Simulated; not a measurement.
# Si10I: the cost of one run

Computed with an electronic-structure code (DFT PBE, scalar-relativistic, plane waves, PAW, unless a step's input says otherwise).

**1. The system as given**

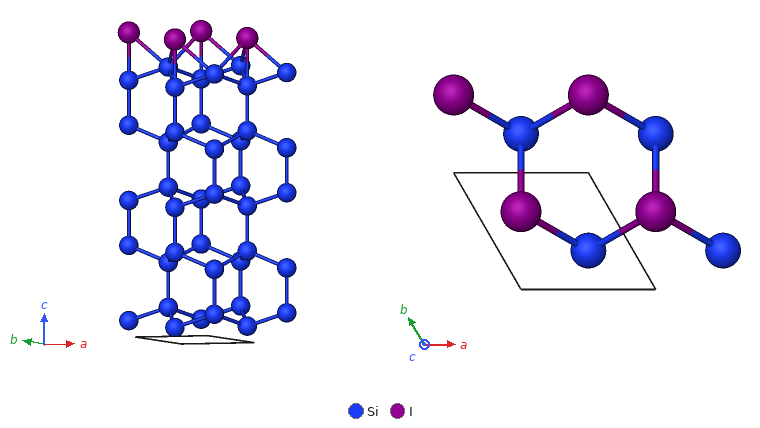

The starting structure, seen from the side (left, normal up) and from above (right) (silicon blue, iodine purple; 2×2 surface cells, with atoms on the cell's edges repeated; the outline under the slab is one cell, and the vacuum is left out).

Structure file:

```xyz
11
Lattice="3.8313 0.0000 0.0000 -1.9157 3.3180 0.0000 0.0000 0.0000 33.1833" Properties=species:S:1:pos:R:3 pbc="T T T"
Si    0.0000    2.2120    9.0000
Si    1.9157    1.1060    9.7980
Si    1.9157    1.1060   12.1663
Si    0.0000    2.2120   12.9643
Si    0.0000    2.2120   15.3326
Si    1.9157    1.1060   16.1307
Si    1.9157    1.1060   18.4989
Si    0.0000    2.2120   19.2970
Si    0.0000    2.2120   21.6652
Si    1.9157    1.1060   22.4633
I     0.0000    2.2120   24.1833
```

Slab cut from the bulk at the bulk's listed lattice constants, lower half held.

**2. Relaxing the atoms**

File input.yaml:

```yaml
crystal:
  lattice:
    - [3.83131746, 0.0, 0.0]
    - [-1.91565873, 3.31801825, 0.0]
    - [0.0, 0.0, 33.1832749368]
  atoms:
    - { symbol: Si, position: [0.33333333, 0.66666666, 0.2712209695] }
    - { symbol: Si, position: [0.66666667, 0.33333334, 0.2952701547] }
    - { symbol: Si, position: [0.66666667, 0.33333334, 0.3666398533] }
    - { symbol: Si, position: [0.33333333, 0.66666666, 0.3906890384] }
    - { symbol: Si, position: [0.33333333, 0.66666666, 0.462058737] }
    - { symbol: Si, position: [0.66666667, 0.33333334, 0.4861079222] }
    - { symbol: Si, position: [0.66666667, 0.33333334, 0.5574776207] }
    - { symbol: Si, position: [0.33333333, 0.66666666, 0.5815268059] }
    - { symbol: Si, position: [0.33333333, 0.66666666, 0.6528965045] }
    - { symbol: Si, position: [0.66666667, 0.33333334, 0.6769456896] }
    - { symbol: I, position: [0.33333333, 0.66666666, 0.7287790305], spin: 1.0 }
basis:
  ecutwfc: 420.0
  fft_grid_basis: typed
kpoints:
  mp_grid: { grid: [9, 9, 1] }
hamiltonian:
  xc: pbe
scf:
  occupations: { method: gaussian, width: 0.1 }
output:
  forces: true
  eigenvalues: true
  populations: true
efield:
  axis: 3
  dipole_correction: true
  ramp_width: 0.04
magnetization:
  spin_polarized: true
relax:
  adjacent_minimum: "off"
  f_tol: 0.04
  max_steps: 40
  constraints: [{ sites: [0, 1, 2, 3, 4] }]
```

On the command line:

```sh
> dft run input.yaml --threads 1 --pin off --max-ram 2211MiB --backend cpu --events-out ev --progress --plain --runs-dir out
```

Q: Estimate wall time and peak memory on 1 thread of AMD EPYC 9R45 (Zen 5), shared host.

About 1.9 min, with a peak of 0.85 GiB.
